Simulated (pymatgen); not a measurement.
# Site occupancy in a powder pattern: Co for Mg in LiMg

LiMg in the orthorhombic space group Cmmm, with a = 3.449 Å, b = 4.924 Å and c = 4.888 Å (computed by DFT). Kinematic patterns for Cu Kα radiation (1.5418 Å), with 20 %, 30 % and 40 % of the Mg atoms replaced at random by Co. Each pattern is scaled to its strongest line.

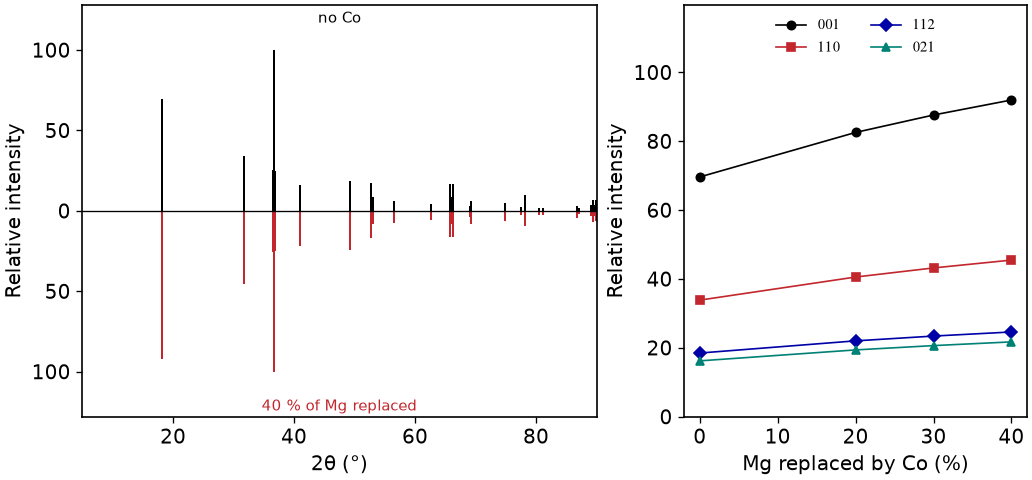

(001) at 18.15° changes most, from 70 % of the strongest line to 92 %. Co has 27 electrons, Mg 12, so the site scatters X-rays more strongly, and lines in which it adds to or cancels the other atoms grow or fade. The cell was kept fixed, so the lines stay where they are; in a real solid solution the lattice constants would change too and shift them. The run says nothing on whether this crystal structure is the stable one.

Measured cost of the runs behind these results (pymatgen, X-ray powder pattern, LiMg): 4 runs, 1.3 s each, on 1 thread of Arm Neoverse V2, shared host.
